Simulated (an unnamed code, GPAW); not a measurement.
# ESR parameters of Ba2Cu(PO4)2

Aim: the g tensor that the resonance of Ba2Cu(PO4)2 should show. The results are then compared with published measurements.

Method: DFT, PBEsol+U, plane-wave PAW, PAW set soft_1, collinear spin, scalar-relativistic, in the unnamed code.

## (1) Set-up

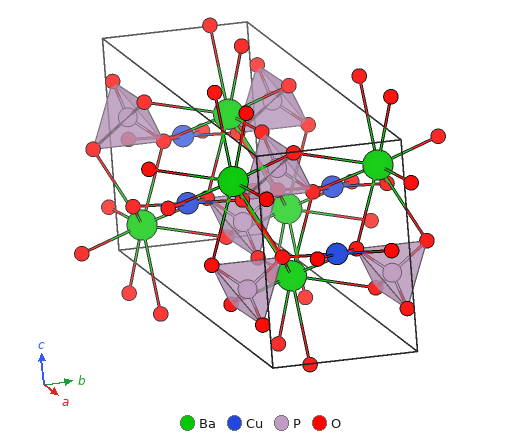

Start, viewed slightly off an axis; barium green, copper blue, phosphorus pink, oxygen red. This picture shows the conventional cell, with its axes. Some periodic images of atoms are drawn too.

The structure is a relaxed one from the Materials Project, so its cell can be off by a few per cent.

The primitive cell that is run holds one Cu ion, whose images are parallel to it.

## (2) Ground state and spin-orbit pass

One collinear run gives the spin density; a second pass then couples the two spin channels by spin-orbit coupling for several directions of the moment, which gives orbital moments and direction energies. U = 5 eV on Cu (orthogonalised atomic projectors) is meant to offset the tendency of semilocal functionals to spread the spin.

Contents of input.yaml:

```yaml
crystal:
  lattice:
    - [6.1174097331, -2.57168958, 0.0]
    - [6.1174097331, 2.57168958, 0.0]
    - [-1.8716624189, 0.0, 6.6578749769]
  atoms:
    - { symbol: Ba, position: [0.17358797, 0.17358797, 0.21515299] }
    - { symbol: Ba, position: [0.82641203, 0.82641203, 0.78484701] }
    - { symbol: Cu, position: [0.5, 0.5, 0.5], spin: 1.0 }
    - { symbol: P, position: [0.13273214, 0.13273214, 0.701389] }
    - { symbol: P, position: [0.86726786, 0.86726786, 0.298611] }
    - { symbol: O, position: [0.2542845, 0.2542845, 0.84053763] }
    - { symbol: O, position: [0.95314137, 0.95314137, 0.1770632] }
    - { symbol: O, position: [0.04685863, 0.04685863, 0.8229368] }
    - { symbol: O, position: [0.7457155, 0.7457155, 0.15946237] }
    - { symbol: O, position: [0.36483697, 0.8775571, 0.56313542] }
    - { symbol: O, position: [0.1224429, 0.63516303, 0.43686458] }
    - { symbol: O, position: [0.63516303, 0.1224429, 0.43686458] }
    - { symbol: O, position: [0.8775571, 0.36483697, 0.56313542] }
magnetization:
  spin_polarized: true
kpoints:
  mp_grid: { grid: [3, 3, 3] }
scf:
  lower_state_search: "off"
  occupations: { method: fermi_dirac, width: 0.01 }
hamiltonian:
  xc: pbesol
  hubbard:
    sites: [{ species: Cu, l: d, u_eff: 5 }]
    projectors: ortho-atomic
  pseudopotentials: { kind: paw, paw: { folder: soft_1 }, xc_functional: pbe }
output:
  forces: true
  eigenstates:
    nscf_kmesh: { grid: [3, 3, 3] }
    top_band: c81
    magnetocrystalline_anisotropy:
      directions: [[1, 0, 0], [0, 1, 0], [0, 0, 1], [1, 1, 0], [1, 0, 1], [0, 1, 1]]
# [... lines on directions and stored grids left out ...]
```

Launch:

```console
dft run input.yaml --threads 4 --pin off --max-ram 9216MiB --backend cpu --events-out ev --progress --plain --runs-dir out
```

Numbers of over 12 decimals in the logs are rounded to 6 here.

What it wrote:

```text
Engine: dft, x86_64-unknown-linux-gnu
Pseudopotentials: kind: paw
Pseudopotential: Ba, paw, valence charge 10, recommended cutoff 420 eV (normal), soft_1/Ba.paw
Pseudopotential: Cu, paw, valence charge 19, recommended cutoff 420 eV (normal), soft_1/Cu.paw
Pseudopotential: P, paw, valence charge 5, recommended cutoff 420 eV (normal), soft_1/P.paw
Pseudopotential: O, paw, valence charge 6, recommended cutoff 420 eV (normal), soft_1/O.paw
Functional definition: PBEsol
  exchange = pbesol_x
  correlation = pbesol_c
Crystal: 13 atoms, lattice volume = 209.484 Å³
Basis set: ecut = 420 eV, 4103 PW (Γ), exchange–correlation on 90×90×96 points (8 copies of the dense FFT grid, shifted against one another)
Bands: 62, of which v1, the nominal top of the filled ones, is band 49 counted from 1 (48 counted from 0)
Symmetry: 4 space group operations
Space group: C2/m (ITA 12), of the structure as read, at distance tolerance 5.9e-5 Å
Magnetic group: BNS 12.58 (UNI 65), of the structure as read, at distance tolerance 5.9e-5 Å
k-points: 10 of 27
Non-local potential: Ba, projectors of the file, l = 0: 3, l = 1: 2, l = 2: 2, l = 3: 2
Non-local potential: Cu, projectors of the file, l = 0: 3, l = 1: 2, l = 2: 3, l = 3: 1
Non-local potential: P, projectors of the file, l = 0: 2, l = 1: 2, l = 2: 1
Non-local potential: O, projectors of the file, l = 0: 2, l = 1: 2, l = 2: 1
PAW form: soft (Blöchl's): semilocal exchange-correlation on the pseudo side does not see the compensation charge
PAW frozen core: Ba, regenerated for the run's functional, and the local potential with it (the file was generated under x = pbe(κ = 0.804, μ = 0.219515), c = pbe(β = 0.066725))
PAW frozen core: Cu, regenerated for the run's functional, and the local potential with it (the file was generated under x = pbe(κ = 0.804, μ = 0.219515), c = pbe(β = 0.066725))
PAW frozen core: P, regenerated for the run's functional, and the local potential with it (the file was generated under x = pbe(κ = 0.804, μ = 0.219515), c = pbe(β = 0.066725))
PAW frozen core: O, regenerated for the run's functional, and the local potential with it (the file was generated under x = pbe(κ = 0.804, μ = 0.219515), c = pbe(β = 0.066725))
PAW one-centre angular grid: Ba, 194 points (default); XC on 64 Gauss nodes
PAW one-centre angular grid: Cu, 590 points (default); XC on 64 Gauss nodes
PAW one-centre angular grid: P, 110 points (default); XC on 64 Gauss nodes
PAW one-centre angular grid: O, 110 points (default); XC on 64 Gauss nodes
Initial density: superposition of atomic densities (chi_scale 0.1, normalization cell, long waves kept (reshape's long-wave potential 0.05 eV rms))
Starting moments: Σ|m| = 1 μB on 1 of 13 sites
Initial wavefunctions: pseudopotential atomic-orbital guess
Functional: x = pbesol(κ = 0.804, μ = 0.123457), c = pbesol(β = 0.046)
SCF iter   1: F=—  HF=-24296.014115 eV  |F-HF|=—  |Δ(HF+E_count)|=         —  Δρ=5.10e-2 (↑3.05e-2 ↓5.10e-2)  dr2=1.35e1  dr2_m=1.30e0  M=0.526 μB ∫|m|=0.564 μB  β_m=0.30  ethr=3.10e-3  ⟨swp⟩=12.5  Hψ=8053  notcnv=0  defer=35
preconditioner: auto → Kerker (q_TF=auto, 2.400 Å⁻¹)  [metal: Δε(μ)=0.017 eV  Ē_g=13.172 eV  σ=0.010 eV  W_gap=0.38  n_scr=40 (ndim 8)  ℏωp=23.7 eV  f_vac=0.062  D(μ)=7.84/eV (n_scr^D=60)]
spin=Collinear: Kerker preconditioning applied to the charge; magnetization (m = ρ↑ − ρ↓) channel mixes plain (no charge-response kernel on spin).
SCF iter   2: F=—  HF=-24294.616414 eV  |F-HF|=—  |Δ(HF+E_count)|=    1.40e0  Δρ=2.58e-2 (↑2.39e-2 ↓2.58e-2)  dr2=7.91e0  dr2_m=1.89e-1  M=0.998 μB ∫|m|=1.048 μB  β_m=0.30  ethr=3.10e-3  ⟨swp⟩=3.0  Hψ=2131  notcnv=0  defer=141
preconditioner: auto → Resta (q_TF=auto, 2.400 Å⁻¹)  ε∞=4.2  [insulator: Δε(μ)=0.097 eV  Ē_g=13.250 eV  σ=0.010 eV  W_gap=0.98  n_scr=40 (ndim 8)  ℏωp=23.7 eV  f_vac=0.068  D(μ)=0.22/eV (n_scr^D=0)  ε∞_Penn≈4.2]
spin=Collinear: Resta preconditioning applied to the charge; magnetization (m = ρ↑ − ρ↓) channel mixes plain (no charge-response kernel on spin).
SCF iter   3: F=—  HF=-24293.059157 eV  |F-HF|=—  |Δ(HF+E_count)|=    1.56e0  Δρ=1.62e-2 (↑1.20e-2 ↓1.62e-2)  dr2=2.58e0  dr2_m=1.11e-1  M=1.000 μB ∫|m|=1.050 μB  β_m=0.30  ethr=3.10e-3  ⟨swp⟩=4.8  Hψ=2370  notcnv=0  defer=134
SCF iter   4: F=—  HF=-24292.363094 eV  |F-HF|=—  |Δ(HF+E_count)|=   6.96e-1  Δρ=8.03e-3 (↑8.03e-3 ↓7.16e-3)  dr2=4.52e-1  dr2_m=4.00e-2  M=1.000 μB ∫|m|=1.063 μB  β_m=0.30  ethr=2.66e-3  ⟨swp⟩=5.2  Hψ=2424  notcnv=0  defer=137
SCF iter   5: F=—  HF=-24292.385417 eV  |F-HF|=—  |Δ(HF+E_count)|=   2.23e-2  Δρ=5.56e-3 (↑5.55e-3 ↓5.56e-3)  dr2=1.68e-1  dr2_m=2.35e-2  M=1.000 μB ∫|m|=1.071 μB  β_m=1.00  ethr=4.66e-4  ⟨swp⟩=5.7  Hψ=2658  notcnv=0  defer=138
SCF iter   6: F=—  HF=-24292.421555 eV  |F-HF|=—  |Δ(HF+E_count)|=   3.61e-2  Δρ=1.88e-3 (↑1.59e-3 ↓1.88e-3)  dr2=2.96e-2  dr2_m=7.44e-4  M=1.000 μB ∫|m|=1.087 μB  β_m=0.30  ethr=1.73e-4  ⟨swp⟩=4.4  Hψ=1954  notcnv=0  defer=138
SCF iter   7: F=—  HF=-24292.460561 eV  |F-HF|=—  |Δ(HF+E_count)|=   3.90e-2  Δρ=1.72e-3 (↑1.20e-3 ↓1.72e-3)  dr2=1.19e-2  dr2_m=2.96e-4  M=1.000 μB ∫|m|=1.088 μB  β_m=1.00  ethr=3.05e-5  ⟨swp⟩=5.2  Hψ=2562  notcnv=0  defer=138
SCF iter   8: F=—  HF=-24292.479548 eV  |F-HF|=—  |Δ(HF+E_count)|=   1.90e-2  Δρ=1.35e-3 (↑4.62e-4 ↓1.35e-3)  dr2=3.00e-3  dr2_m=1.24e-3  M=1.000 μB ∫|m|=1.093 μB  β_m=1.00  ethr=1.23e-5  ⟨swp⟩=4.4  Hψ=1891  notcnv=0  defer=138
SCF iter   9: F=—  HF=-24292.490431 eV  |F-HF|=—  |Δ(HF+E_count)|=   1.09e-2  Δρ=5.93e-4 (↑2.70e-4 ↓5.93e-4)  dr2=9.49e-4  dr2_m=8.70e-5  M=1.000 μB ∫|m|=1.092 μB  β_m=1.00  ethr=3.09e-6  ⟨swp⟩=5.0  Hψ=2519  notcnv=0  defer=138
SCF iter  10: F=—  HF=-24292.497493 eV  |F-HF|=—  |Δ(HF+E_count)|=   7.06e-3  Δρ=1.26e-3 (↑3.80e-4 ↓1.26e-3)  dr2=3.97e-3  dr2_m=3.94e-4  M=1.000 μB ∫|m|=1.093 μB  β_m=1.00  ethr=9.79e-7  ⟨swp⟩=3.1  Hψ=1703  notcnv=0  defer=138
[...]
SCF iter  13: F=—  HF=-24292.505226 eV  |F-HF|=—  |Δ(HF+E_count)|=   1.32e-3  Δρ=2.76e-4 (↑1.60e-4 ↓2.76e-4)  dr2=4.10e-4  dr2_m=7.73e-6  M=1.000 μB ∫|m|=1.091 μB  β_m=1.00  ethr=9.79e-7  ⟨swp⟩=3.2  Hψ=1868  notcnv=0  defer=138
SCF iter  14: F=—  HF=-24292.506122 eV  |F-HF|=—  |Δ(HF+E_count)|=   8.96e-4  Δρ=1.69e-4 (↑1.13e-4 ↓1.69e-4)  dr2=7.87e-5  dr2_m=2.49e-6  M=1.000 μB ∫|m|=1.091 μB  β_m=0.30  ethr=4.23e-7  ⟨swp⟩=2.9  Hψ=2132  notcnv=0  defer=138
Mixer restart at iter 14: flushing history
spin-set hold released at iteration 14 (site moments contracting): the magnetisation degrees of freedom join the quasi-Newton model from the next iteration; the mixer history was flushed
SCF iter  15: F=—  HF=-24292.506670 eV  |F-HF|=—  |Δ(HF+E_count)|=   5.48e-4  Δρ=2.11e-4 (↑5.57e-5 ↓2.11e-4)  dr2=8.18e-5  dr2_m=2.81e-5  M=1.000 μB ∫|m|=1.091 μB  β_m=0.65  ethr=8.12e-8  ⟨swp⟩=2.2  Hψ=2121  notcnv=0  defer=138
SCF iter  16: F=—  HF=-24292.507344 eV  |F-HF|=—  |Δ(HF+E_count)|=   6.74e-4  Δρ=2.69e-4 (↑1.34e-4 ↓2.69e-4)  dr2=9.13e-5  dr2_m=6.85e-5  M=1.000 μB ∫|m|=1.091 μB  β_m=0.82  ethr=8.12e-8  ⟨swp⟩=2.0  Hψ=2095  notcnv=0  defer=138
SCF iter  17: F=—  HF=-24292.507716 eV  |F-HF|=—  |Δ(HF+E_count)|=   3.72e-4  Δρ=4.86e-4 (↑1.31e-4 ↓4.86e-4)  dr2=5.57e-4  dr2_m=6.54e-5  M=1.000 μB ∫|m|=1.091 μB  β_m=0.77  ethr=8.12e-8  ⟨swp⟩=2.3  Hψ=2174  notcnv=0  defer=138
SCF iter  18: F=—  HF=-24292.507589 eV  |F-HF|=—  |Δ(HF+E_count)|=   1.27e-4  Δρ=3.34e-5 (↑2.68e-5 ↓3.34e-5)  dr2=4.83e-6  dr2_m=4.87e-8  M=1.000 μB ∫|m|=1.090 μB  β_m=0.77  ethr=8.12e-8  ⟨swp⟩=3.0  Hψ=2275  notcnv=0  defer=138
SCF iter  19: F=—  HF=-24292.507589 eV  |F-HF|=—  |Δ(HF+E_count)|=   2.19e-7  Δρ=1.62e-5 (↑1.33e-5 ↓1.62e-5)  dr2=1.12e-6  dr2_m=5.60e-8  M=1.000 μB ∫|m|=1.090 μB  β_m=0.88  ethr=4.98e-9  ⟨swp⟩=2.8  Hψ=2147  notcnv=0  defer=138
SCF iter  20: F=—  HF=-24292.507590 eV  |F-HF|=—  |Δ(HF+E_count)|=   2.73e-7  Δρ=5.32e-6 (↑4.48e-6 ↓5.32e-6)  dr2=1.57e-7  dr2_m=1.26e-9  M=1.000 μB ∫|m|=1.090 μB  β_m=0.89  ethr=1.16e-9  ⟨swp⟩=2.7  Hψ=2031  notcnv=0  defer=138
SCF iter  21: F=-24292.507590 eV  HF=-24292.507590 eV  |F-HF|=2.88e-8  |Δ(HF+E_count)|=   2.19e-8  Δρ=3.43e-6 (↑2.84e-6 ↓3.43e-6)  dr2=5.91e-8  dr2_m=1.39e-9  M=1.000 μB ∫|m|=1.090 μB  ethr=1.03e-10  ⟨swp⟩=29.9  Hψ=12766  notcnv=0
SCF 1 converged in 21 iterations: F = -24292.507590 eV  dr2 = 5.91e-8
  greatest PAW one-centre occupation: 1.000 electrons in one spin orbital (limit 2), on the Cu atom at site 2 (counted from 0), in its partial waves of l = 0
NSCF: frozen V_eff on 10 k-points
Magnetocrystalline anisotropy: 0 of 10 k-points coupled
Magnetocrystalline anisotropy: 10 of 10 k-points coupled
SCF converged after 21 iterations
Magnetization: 1.0000 μB (49.0000 up, 48.0000 down)
Absolute magnetization: 1.0768 μB (∫|ρ↑−ρ↓|, with the PAW one-centre terms)
Spin contamination: 0.0009 ħ² per cell (⟨S²⟩ above its minimum at these occupations)
Per-site moments (μB) at R_I (Å): [(0.000233768, 1.088196), (0.000233768, 1.088196), (0.641450, 0.801734), (0.00152124, 0.624026), (0.00152124, 0.624026), (0.016250, 0.634117), (0.000928932, 0.624026), (0.000928932, 0.624026), (0.016250, 0.634117), (0.061406, 0.643216), (0.061406, 0.643216), (0.061406, 0.643216), (0.061406, 0.643216)]
Free energy (F): -24292.507590 eV
Harris-Foulkes:  -24292.507590 eV  (|F-HF|=2.88e-8)
Internal energy: -24292.507590 eV  (E = F + TS)
E sigma→0 (E₀):  -24292.507590 eV
Fermi energy:    5.873776 eV
[...]
--- Forces (eV/Å), atoms counted from 1 ---
  atom   1  Ba    -0.01677579     0.00000000    -0.02449303
  atom   2  Ba     0.01677579     0.00000000     0.02449303
  atom   3  Cu     0.00000000     0.00000000     0.00000000
  atom   4  P     -0.10020597     0.00000000    -0.04877734
  atom   5  P      0.10020597     0.00000000     0.04877734
  atom   6  O      0.47880315     0.00000000     0.31170069
  atom   7  O      0.65167374     0.00000000    -0.46698048
  atom   8  O     -0.65167374     0.00000000     0.46698048
  atom   9  O     -0.47880315     0.00000000    -0.31170069
  atom  10  O      0.19964485    -0.41162976    -0.30911463
  atom  11  O     -0.19964485    -0.41162976     0.30911463
  atom  12  O     -0.19964485     0.41162976     0.30911463
  atom  13  O      0.19964485     0.41162976    -0.30911463
  max |Σ_I F_I| component: 1.67e-16 eV/Å
--- Band table (eV; the first three rows and the last of 20) ---
[...]
Occupation matrices written to <dir>
```

Elapsed: 53 s, on 4 threads of AMD EPYC 7B13 (Zen 3), shared host; peak memory 1.1 GiB; 3.4 min of CPU time.

The cell carries 1.00 μB, S = 1/2 on each ion. Cu (atom 3) has 4 O at 1.94 Å round it and 0.64 μB in its sphere.

The spin-orbit pass, by direction of the magnetisation (its table summed over the atoms):

```csv
direction,energy (meV),orbital moment (μB),on atom 3 (μB)
[1 0 0],0.0000,0.0454,0.0474
[0 1 0],-0.0618,0.0322,0.0353
[0 0 1],0.3177,0.1046,0.1119
[1 1 0],-0.0309,0.0388,0.0413
[1 0 1],0.0069,0.0479,0.0498
[0 1 1],0.1277,0.0684,0.0736
```

With g(n) = 2.0023 + L(n)/S, L and S summed over the cell's ions (S = 1/2), fitted to a symmetric tensor and averaged over the point group, the principal values are:

```csv
g,axis x,axis y,axis z
2.0668,0.00,1.00,0.00
2.0721,0.93,0.00,0.36
2.2324,-0.36,0.00,0.93
```

For S = 1/2 there is no zero-field splitting, so the direction energies aren't used.

The cell carries a net spin moment of 1.00 μB and an absolute one of 1.08 μB.

[end of part 1 of 2]

[Logs are printed without paths, hosts, clocks, repeated set-up lines and the standing remarks that a program may print on its own settings, such as how far it seeks lower states.]

[Hosts, paths, dates, database ids (printed as entryN), source tags and the programs' standing remarks are cut or masked in the printed files.]
